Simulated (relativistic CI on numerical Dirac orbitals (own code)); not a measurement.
**Au LXXVIII (Au⁷⁷⁺): levels and lines**

What are the lowest levels and the strongest lines of Au⁷⁷⁺? One CI run answers it; runs with one setting changed show what the result hangs on.

Program: relativistic CI on numerical Dirac orbitals (own code) version 2. Level of theory: Dirac-Coulomb-Breit CI, KLI orbitals optimised for each configuration, model QED (radiative potential, 1s self-energy scaled to tabulated hydrogen-like ionisation energies). These are calculated values, not measurements, unless marked.

**1. The system**

```
ion                       : Au⁷⁷⁺ (Au LXXVIII)
nuclear charge            : 79
electrons                 : 2
isotope                   : A = 197
first configuration typed : 1s2
```

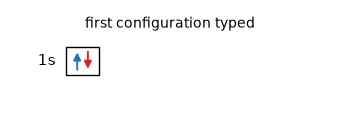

Outer shells as boxes.

**2. CI with the chosen configurations**

Settings of the run:

```ini
atom Au  Z=79  charge=77  electrons=2
nucleus A=197  rms_radius_fm=5.4371
hamiltonian dirac-coulomb  breit=on  qed=on  c_scale=1
orbitals kli  potential=per-configuration
slater_scale 1
correlation none
mixing on
configurations
  1s2
  1s 2s
  1s 2p
  1s 3s
  1s 3p
  1s 3d
  1s 4s
  1s 4p
  1s 4d
  1s 4f
  1s 5s
  1s 5p
  1s 5d
  1s 5f
  1s 5g
  1s 6s
  1s 6p
  1s 6d
  2s2
end
```

The program writes no log. Results of the run, from its result record (rounded, main fields):

```text
{
  "status": "converged",
  "levels [i, E_cm, J2, conf, term, w_term, jj, w_jj, g, tau_s, breit_cm, qed_cm]": [
    [0, 0, 0, "1s2", "1S", 1, "closed", 1, "-", "-", 0, 0],
    [1, 5.4920491e+08, 2, "1s 2s", "3S", 1, "1s 2s", 1, 1.85, 4.592e-14, -1.593e+06, -1.006e+06],
    [2, 5.5021844e+08, 2, "1s 2p", "3P*", 0.673, "1s 2p1/2", 1, 1.185, 6.255e-17, -1.576e+06, -1.2e+06],
    [3, 5.5062451e+08, 0, "1s 2s", "1S", 0.9999, "1s 2s", 0.9999, "-", "-", -1.255e+06, -1.006e+06],
    [4, 5.5065736e+08, 0, "1s 2p", "3P*", 1, "1s 2p1/2", 1, "-", "-", -9.405e+05, -1.2e+06],
    [5, 5.6735707e+08, 4, "1s 2p", "3P*", 1, "1s 2p3/2", 1, 1.407, 1.351e-14, -1.557e+06, -1.188e+06],
    [6, 5.6779389e+08, 2, "1s 2p", "1P*", 0.673, "1s 2p3/2", 0.9999, 1.17, 3.465e-17, -1.473e+06, -1.188e+06],
    [7, 6.5634477e+08, 2, "1s 3s", "3S", 1, "1s 3s", 1, 1.867, 2.177e-15, -1.592e+06, -1.164e+06],
    [8, 6.5661198e+08, 2, "1s 3p", "3P*", 0.6733, "1s 3p1/2", 0.9999, 1.202, 2.042e-16, -1.587e+06, -1.221e+06],
    [9, 6.5672231e+08, 0, "1s 3s", "1S", 0.9999, "1s 3s", 0.9999, "-", 2.279e-15, -1.495e+06, -1.162e+06],
    [10, 6.5672595e+08, 0, "1s 3p", "3P*", 1, "1s 3p1/2", 1, "-", 9.372e-16, -1.421e+06, -1.221e+06],
    [11, 6.6171805e+08, 4, "1s 3p", "3P*", 1, "1s 3p3/2", 1, 1.425, 1.374e-15, -1.583e+06, -1.217e+06],
    [12, 6.6179558e+08, 4, "1s 3d", "3D", 0.5993, "1s 3d3/2", 1, 1.024, 3.58e-16, -1.606e+06, -1.229e+06],
    [13, 6.6183732e+08, 2, "1s 3d", "3D", 1, "1s 3d3/2", 1, 0.535, 3.712e-16, -1.562e+06, -1.229e+06],
    [14, 6.6185038e+08, 2, "1s 3p", "1P*", 0.6733, "1s 3p3/2", 0.9999, 1.2, 1.123e-16, -1.554e+06, -1.217e+06],
    [15, 6.6321682e+08, 6, "1s 3d", "3D", 1, "1s 3d5/2", 1, 1.278, 4.193e-16, -1.601e+06, -1.226e+06],
    [16, 6.6324562e+08, 4, "1s 3d", "1D", 0.5993, "1s 3d5/2", 1, 1.086, 4.008e-16, -1.576e+06, -1.226e+06],
    [17, 6.9297574e+08, 2, "1s 4s", "3S", 1, "1s 4s", 1, 1.873, 3.314e-15, -1.591e+06, -1.202e+06],
    [18, 6.9308272e+08, 2, "1s 4p", "3P*", 0.6734, "1s 4p1/2", 0.9999, 1.208, 4.784e-16, -1.589e+06, -1.226e+06],
    [19, 6.9312801e+08, 0, "1s 4s", "1S", 0.9999, "1s 4s", 0.9999, "-", 3.394e-15, -1.551e+06, -1.201e+06],
    [20, 6.9312808e+08, 0, "1s 4p", "3P*", 1, "1s 4p1/2", 1, "-", 1.629e-15, -1.523e+06, -1.226e+06],
    [21, 6.9521847e+08, 4, "1s 4p", "3P*", 1, "1s 4p3/2", 1, 1.432, 2.252e-15, -1.588e+06, -1.224e+06],
    [22, 6.9525165e+08, 4, "1s 4d", "3D", 0.5998, "1s 4d3/2", 1, 1.031, 8.118e-16, -1.597e+06, -1.229e+06],
    [23, 6.9526918e+08, 2, "1s 4d", "3D", 1, "1s 4d3/2", 1, 0.5459, 8.492e-16, -1.578e+06, -1.229e+06],
    [24, 6.9527432e+08, 2, "1s 4p", "1P*", 0.6734, "1s 4p3/2", 0.9999, 1.211, 2.621e-16, -1.575e+06, -1.224e+06],
    [25, 6.9585503e+08, 6, "1s 4d", "3D", 1, "1s 4d5/2", 1, 1.285, 9.704e-16, -1.595e+06, -1.228e+06],
    [26, 6.9585663e+08, 6, "1s 4f", "3F*", 0.5699, "1s 4f5/2", 1, 0.9982, 1.836e-15, -1.594e+06, -1.229e+06],
    [27, 6.9586449e+08, 4, "1s 4f", "3F*", 1, "1s 4f5/2", 1, 0.6942, 1.838e-15, -1.586e+06, -1.229e+06],
    [28, 6.9586779e+08, 4, "1s 4d", "1D", 0.5998, "1s 4d5/2", 1, 1.095, 9.118e-16, -1.584e+06, -1.228e+06],
    [29, 6.9614723e+08, 8, "1s 4f", "3F*", 1, "1s 4f7/2", 1, 1.211, 1.912e-15, -1.593e+06, -1.229e+06],
    [30, 6.961529e+08, 6, "1s 4f", "1F*", 0.5699, "1s 4f7/2", 1, 1.055, 1.914e-15, -1.588e+06, -1.229e+06],
    [31, 7.0959507e+08, 2, "1s 5s", "3S", 1, "1s 5s", 1, 1.876, 5.357e-15, -1.591e+06, -1.215e+06],
    [32, 7.096482e+08, 2, "1s 5p", "3P*", 0.6734, "1s 5p1/2", 0.9999, 1.211, 9.26e-16, -1.59e+06, -1.227e+06],
    [33, 7.096707e+08, 0, "1s 5p", "3P*", 1, "1s 5p1/2", 1, "-", 2.803e-15, -1.557e+06, -1.227e+06],
    [34, 7.0967121e+08, 0, "1s 5s", "1S", 0.9999, "1s 5s", 0.9999, "-", 5.388e-15, -1.571e+06, -1.215e+06],
    "... 24 more rows left out ..."
  ],
  "lines, the strongest and those to the lowest levels [upper, lower, type, S_au, A_per_s, branching]": [
    [1, 0, "M1", 0.01462, 2.178e+13, 1],
    [2, 0, "E1", 0.0001421, 1.599e+16, 1],
    [5, 0, "M2", 4.434e-08, 5.838e+13, 0.789],
    [6, 0, "E1", 0.0002333, 2.884e+16, 0.9995],
    [8, 0, "E1", 1.998e-05, 3.82e+15, 0.7801],
    [11, 0, "M2", 7.496e-09, 2.13e+13, 0.02928],
    [12, 0, "E2", 3.334e-08, 9.482e+13, 0.03395],
    [14, 0, "E1", 4.185e-05, 8.195e+15, 0.9202],
    [15, 5, "E1", 0.00928, 2.366e+15, 0.9921],
    [16, 0, "E2", 4.104e-08, 1.18e+14, 0.04728],
    [21, 0, "M2", 2.599e-09, 9.455e+12, 0.02129],
    [22, 0, "E2", 1.492e-08, 5.43e+13, 0.04408],
    [28, 0, "E2", 1.881e-08, 6.874e+13, 0.06268],
    [36, 0, "E2", 7.482e-09, 3.04e+13, 0.04698],
    [40, 2, "E2", 4.161e-06, 7.166e+12, 0.02513],
    [42, 0, "E2", 9.558e-09, 3.892e+13, 0.06763],
    [54, 0, "E2", 4.266e-09, 1.838e+13, 0.0485],
    [58, 0, "E2", 5.493e-09, 2.37e+13, 0.07033]
  ],
  "n_levels_all": 60,
  "total_energy [Ha]": -6790.053992,
  "configurations [conf, odd, states, E_av_cm, breit_Ha, qed_Ha, corr_Ha]": [
    ["1s2", 0, 1, 5246.12, 7.271, 11.34, "-"],
    ["1s 2s", 0, 4, 5.49561e+08, 0.3768, 6.738, "-"],
    ["1s 2p", 1, 12, 5.6179e+08, 0.464, 5.893, "-"],
    ["1s 3s", 0, 4, 6.56438e+08, 0.1045, 6.019, "-"],
    ["1s 3p", 1, 12, 6.60059e+08, 0.1263, 5.77, "-"],
    ["1s 3d", 0, 20, 6.62662e+08, 0.004204, 5.731, "-"],
    ["1s 4s", 0, 4, 6.93013e+08, 0.04257, 5.846, "-"],
    ["1s 4p", 1, 12, 6.94524e+08, 0.05123, 5.743, "-"],
    ["1s 4d", 0, 20, 6.95619e+08, 0.00233, 5.727, "-"],
    ["1s 4f", 1, 28, 6.96026e+08, 2.821e-05, 5.724, "-"],
    ["1s 5s", 0, 4, 7.09614e+08, 0.0213, 5.785, "-"],
    ["1s 5p", 1, 12, 7.1038e+08, 0.02561, 5.733, "-"],
    ["1s 5d", 0, 20, 7.10938e+08, 0.001317, 5.725, "-"],
    ["1s 5f", 1, 28, 7.11146e+08, 2.327e-05, 5.724, "-"],
    "... 5 more rows left out ..."
  ],
  "radial 1s 2s [Ha, bohr]": {"<r^1>(1s)": 0.016705, "<r^2>(1s)": 0.00038511, "<r^4>(1s)": 4.0517e-07, "<r^1>(2s)": 0.066712, "<r^2>(2s)": 0.0053064, "<r^4>(2s)": 4.8346e-05, "G0(1s,2s)": 2.4715},
  "ionisation_energy [eV]": 91510.9
}
```

Run time: 3.4 s. Hardware: 1 thread, shared host.

The same levels in spectroscopic notation (° marks odd parity):

| level | energy (keV) | LS purity (%) | jj purity (%) | radiative lifetime (s) |
| --- | --- | --- | --- | --- |
| 1s2 1S0 | 0.000 | 100 | 100 | - |
| 1s 2s 3S1 | 68.093 | 100 | 100 | 4.6e-14 |
| 1s 2p [1s 2p1/2] J=1° | 68.218 | 67 | 100 | 6.3e-17 |
| 1s 2s 1S0 | 68.269 | 100 | 100 | - |
| 1s 2p 3P°0 | 68.273 | 100 | 100 | - |
| 1s 2p 3P°2 | 70.343 | 100 | 100 | 1.4e-14 |
| 1s 2p [1s 2p3/2] J=1° | 70.397 | 67 | 100 | 3.5e-17 |
| 1s 3s 3S1 | 81.376 | 100 | 100 | 2.2e-15 |
| 1s 3p [1s 3p1/2] J=1° | 81.410 | 67 | 100 | 2e-16 |
| 1s 3s 1S0 | 81.423 | 100 | 100 | 2.3e-15 |
| 1s 3p 3P°0 | 81.424 | 100 | 100 | 9.4e-16 |
| 1s 3p 3P°2 | 82.043 | 100 | 100 | 1.4e-15 |
| 1s 3d [1s 3d3/2] J=2 | 82.052 | 60 | 100 | 3.6e-16 |
| 1s 3d 3D1 | 82.057 | 100 | 100 | 3.7e-16 |

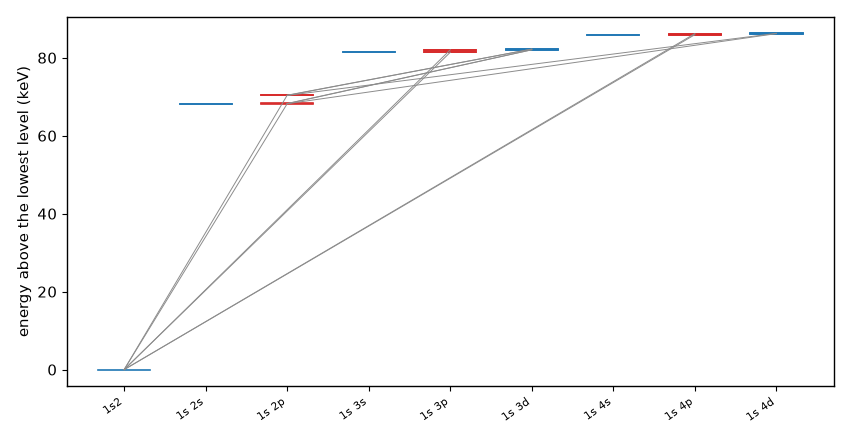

Levels by configuration, even parity blue and odd red; grey lines, where drawn, are strong E1 transitions.

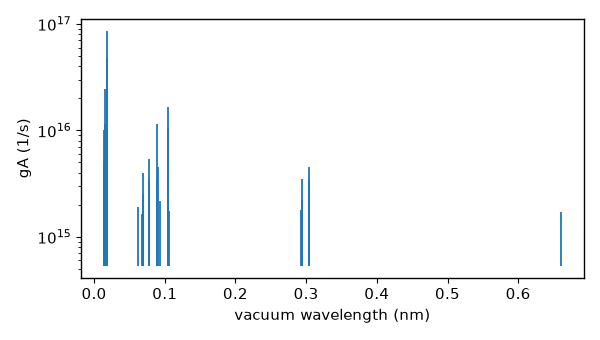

The strongest E1 lines among the lowest 59 of 60 levels, at the computed wavelengths.

The strongest allowed lines among the lowest 59 of 60 levels, ranked by gA:

| upper | lower | wavelength (nm) | A (1/s) |
| --- | --- | --- | --- |
| 1s 2p [1s 2p3/2] J=1° | 1s2 1S0 | 0.01761 | 2.88e+16 |
| 1s 2p [1s 2p1/2] J=1° | 1s2 1S0 | 0.01817 | 1.6e+16 |
| 1s 3p [1s 3p3/2] J=1° | 1s2 1S0 | 0.01511 | 8.19e+15 |
| 1s 3d 3D3 | 1s 2p 3P°2 | 0.1043 | 2.37e+15 |
| 1s 3p [1s 3p1/2] J=1° | 1s2 1S0 | 0.01523 | 3.82e+15 |
| 1s 3d [1s 3d3/2] J=2 | 1s 2p [1s 2p1/2] J=1° | 0.08962 | 2.28e+15 |
| 1s 3d [1s 3d5/2] J=2 | 1s 2p [1s 2p3/2] J=1° | 0.1048 | 2.12e+15 |
| 1s 4p [1s 4p3/2] J=1° | 1s2 1S0 | 0.01438 | 3.37e+15 |
| 1s 4d 3D3 | 1s 2p 3P°2 | 0.07782 | 7.68e+14 |
| 1s 5p [1s 5p3/2] J=1° | 1s2 1S0 | 0.01407 | 1.71e+15 |

**3. Without the Breit term**

Settings: those of step 2 with these lines changed.

```diff
@@ -2,3 +2,3 @@
 nucleus A=197  rms_radius_fm=5.4371
-hamiltonian dirac-coulomb  breit=on  qed=on  c_scale=1
+hamiltonian dirac-coulomb  breit=off  qed=on  c_scale=1
 orbitals kli  potential=per-configuration
```

From the record:

```text
{
  "status": "converged",
  "levels [i, E_cm, J2, conf, term, w_term, w_jj]": [
    [0, 0, 0, "1s2", "1S", 1, 1],
    [1, 5.5079902e+08, 2, "1s 2s", "3S", 1, 1],
    [2, 5.5159766e+08, 0, "1s 2p", "3P*", 1, 1],
    [3, 5.5179445e+08, 2, "1s 2p", "3P*", 0.6809, 0.9998],
    [4, 5.5188065e+08, 0, "1s 2s", "1S", 1, 1],
    [5, 5.6891514e+08, 4, "1s 2p", "3P*", 1, 1],
    [6, 5.692694e+08, 2, "1s 2p", "1P*", 0.6809, 0.9998],
    [7, 6.5793759e+08, 2, "1s 3s", "3S", 1, 1],
    [8, 6.5814828e+08, 0, "1s 3p", "3P*", 1, 1],
    [9, 6.581995e+08, 2, "1s 3p", "3P*", 0.6798, 0.9998],
    [10, 6.5821912e+08, 0, "1s 3s", "1S", 0.9999, 0.9999],
    [11, 6.6330234e+08, 4, "1s 3p", "3P*", 1, 1],
    [12, 6.6340045e+08, 2, "1s 3d", "3D", 1, 1],
    [13, 6.6340265e+08, 4, "1s 3d", "3D", 0.602, 1],
    [14, 6.6340596e+08, 2, "1s 3p", "1P*", 0.6798, 0.9998],
    [15, 6.6481894e+08, 6, "1s 3d", "3D", 1, 1],
    "... 43 more rows left out ..."
  ],
  "n_levels_all": 60,
  "total_energy [Ha]": -6797.3084209,
  "configurations [conf, odd, states, E_av_cm, breit_Ha, qed_Ha, corr_Ha]": [
    ["1s2", 0, 1, 1517.05, 7.271, 11.34, "-"],
    ["1s 2s", 0, 4, 5.5107e+08, 0.3768, 6.738, "-"],
    ["1s 2p", 1, 12, 5.63281e+08, 0.464, 5.893, "-"],
    ["1s 3s", 0, 4, 6.58008e+08, 0.1045, 6.019, "-"],
    ["1s 3p", 1, 12, 6.61623e+08, 0.1263, 5.77, "-"],
    ["1s 3d", 0, 20, 6.64253e+08, 0.004204, 5.731, "-"],
    ["1s 4s", 0, 4, 6.94596e+08, 0.04257, 5.846, "-"],
    ["1s 4p", 1, 12, 6.96105e+08, 0.05123, 5.743, "-"],
    ["1s 4d", 0, 20, 6.97211e+08, 0.00233, 5.727, "-"],
    ["1s 4f", 1, 28, 6.97618e+08, 2.821e-05, 5.724, "-"],
    ["1s 5s", 0, 4, 7.11201e+08, 0.0213, 5.785, "-"],
    ["1s 5p", 1, 12, 7.11966e+08, 0.02561, 5.733, "-"],
    ["1s 5d", 0, 20, 7.1253e+08, 0.001317, 5.725, "-"],
    ["1s 5f", 1, 28, 7.12738e+08, 2.327e-05, 5.724, "-"],
    "... 5 more rows left out ..."
  ],
  "ionisation_energy [eV]": 91708.7
}
```

Run time: 0.49 s. Hardware: 1 thread, shared host.

Shifts of the excitation energies against the main run, counted from its lowest level (keV):

| level | main run | shift |
| --- | --- | --- |
| 1s 2s 3S1 | 68.093 | +0.198 |
| 1s 2p [1s 2p1/2] J=1° | 68.218 | +0.195 |
| 1s 2s 1S0 | 68.269 | +0.156 |
| 1s 2p 3P°0 | 68.273 | +0.117 |
| 1s 2p 3P°2 | 70.343 | +0.193 |
| 1s 2p [1s 2p3/2] J=1° | 70.397 | +0.183 |
| 1s 3s 3S1 | 81.376 | +0.197 |
| 1s 3p [1s 3p1/2] J=1° | 81.410 | +0.197 |
| 1s 3s 1S0 | 81.423 | +0.186 |
| 1s 3p 3P°0 | 81.424 | +0.176 |
| 1s 3p 3P°2 | 82.043 | +0.196 |
| 1s 3d [1s 3d3/2] J=2 | 82.052 | +0.199 |

**4. One common potential**

Settings: those of step 3 with these lines changed.

```diff
@@ -2,4 +2,4 @@
 nucleus A=197  rms_radius_fm=5.4371
-hamiltonian dirac-coulomb  breit=off  qed=on  c_scale=1
-orbitals kli  potential=per-configuration
+hamiltonian dirac-coulomb  breit=on  qed=on  c_scale=1
+orbitals kli  potential=mean
 slater_scale 1
```

From the record:

```text
{
  "status": "converged",
  "levels [i, E_cm, J2, conf, term, w_term, w_jj]": [
    [0, 0, 0, "1s2", "1S", 1, 1],
    [1, 5.4918971e+08, 2, "1s 2s", "3S", 1, 1],
    [2, 5.5020167e+08, 2, "1s 2p", "3P*", 0.673, 1],
    [3, 5.5062097e+08, 0, "1s 2s", "1S", 0.9999, 0.9999],
    [4, 5.5063885e+08, 0, "1s 2p", "3P*", 1, 1],
    [5, 5.6734102e+08, 4, "1s 2p", "3P*", 1, 1],
    [6, 5.6777879e+08, 2, "1s 2p", "1P*", 0.673, 0.9999],
    [7, 6.5632972e+08, 2, "1s 3s", "3S", 1, 1],
    [8, 6.5659571e+08, 2, "1s 3p", "3P*", 0.6733, 0.9999],
    [9, 6.5670866e+08, 0, "1s 3p", "3P*", 1, 1],
    [10, 6.5670907e+08, 0, "1s 3s", "1S", 0.9999, 0.9999],
    [11, 6.6170272e+08, 4, "1s 3p", "3P*", 1, 1],
    [12, 6.6178027e+08, 4, "1s 3d", "3D", 0.5994, 1],
    [13, 6.6182196e+08, 2, "1s 3d", "3D", 1, 1],
    [14, 6.6183457e+08, 2, "1s 3p", "1P*", 0.6733, 0.9999],
    [15, 6.6320151e+08, 6, "1s 3d", "3D", 1, 1],
    "... 43 more rows left out ..."
  ],
  "n_levels_all": 60,
  "total_energy [Ha]": -6789.9876317,
  "configurations [conf, odd, states, E_av_cm, breit_Ha, qed_Ha, corr_Ha]": [
    ["1s2", 0, 1, 16465.2, 7.312, 11.39, "-"],
    ["1s 2s", 0, 4, 5.49547e+08, 0.3775, 6.721, "-"],
    ["1s 2p", 1, 12, 5.61774e+08, 0.4634, 5.872, "-"],
    ["1s 3s", 0, 4, 6.56423e+08, 0.1044, 5.995, "-"],
    ["1s 3p", 1, 12, 6.60043e+08, 0.1254, 5.745, "-"],
    ["1s 3d", 0, 20, 6.62646e+08, 0.004214, 5.703, "-"],
    ["1s 4s", 0, 4, 6.92998e+08, 0.04241, 5.819, "-"],
    ["1s 4p", 1, 12, 6.94509e+08, 0.05079, 5.716, "-"],
    ["1s 4d", 0, 20, 6.95604e+08, 0.002332, 5.699, "-"],
    ["1s 4f", 1, 28, 6.9601e+08, 2.854e-05, 5.696, "-"],
    ["1s 5s", 0, 4, 7.09598e+08, 0.02121, 5.758, "-"],
    ["1s 5p", 1, 12, 7.10364e+08, 0.02542, 5.706, "-"],
    ["1s 5d", 0, 20, 7.10922e+08, 0.001316, 5.698, "-"],
    ["1s 5f", 1, 28, 7.11131e+08, 2.354e-05, 5.696, "-"],
    "... 5 more rows left out ..."
  ]
}
```

Wall time 3 s (1 thread, shared host).

How the levels moved (keV, from the main run's lowest level):

| level | main run | shift |
| --- | --- | --- |
| 1s 2s 3S1 | 68.093 | -0.002 |
| 1s 2p [1s 2p1/2] J=1° | 68.218 | -0.002 |
| 1s 2s 1S0 | 68.269 | -0.000 |
| 1s 2p 3P°0 | 68.273 | -0.002 |
| 1s 2p 3P°2 | 70.343 | -0.002 |
| 1s 2p [1s 2p3/2] J=1° | 70.397 | -0.002 |
| 1s 3s 3S1 | 81.376 | -0.002 |
| 1s 3p [1s 3p1/2] J=1° | 81.410 | -0.002 |
| 1s 3s 1S0 | 81.423 | -0.002 |
| 1s 3p 3P°0 | 81.424 | -0.002 |
| 1s 3p 3P°2 | 82.043 | -0.002 |
| 1s 3d [1s 3d3/2] J=2 | 82.052 | -0.002 |

**5. The runs side by side**

| run | time | mean size of shift, levels followed (cm⁻¹) | lowest level | ionisation energy (eV) |
| --- | --- | --- | --- | --- |
| main run | 3.4 s | 0 | 1s2 1S0 | 91511 |
| without the Breit term | 0.49 s | 1474249 | 1s2 1S0 | 91709 |
| one common potential | 3 s | 14805 | 1s2 1S0 | - |

The tabulated theoretical ionisation energy (NIST) is 91515.8 eV.

**6. What came out**

```
                                                                      quantity                                   value
                                                                  lowest level                                 1s2 1S0
                                                              first excitation                   1s 2s 3S1, 68.093 keV
                                              lowest level of the other parity       1s 2p [1s 2p1/2] J=1°, 68.218 keV
                                                           levels in the model                                      60
fastest E1 line (by rate) to the lowest level among the lowest 59 of 60 levels  0.01761 nm, from 1s 2p [1s 2p3/2] J=1°
                                                             ionisation energy                                91511 eV
                               ionisation energy, tabulated theoretical (NIST)                              91515.8 eV
```

In words: 1s2 1S0 comes out lowest; its LS label holds 100 % and its jj label 100 %; over the low levels the means are 89 and 100 %, so jj coupling describes them better. The ionisation energy from the two ground configurations alone is 0.0054 % below the tabulated theoretical value. The largest mover is «without the Breit term» (1474249 cm⁻¹ on average). Lifetimes count radiative decay inside the model alone.
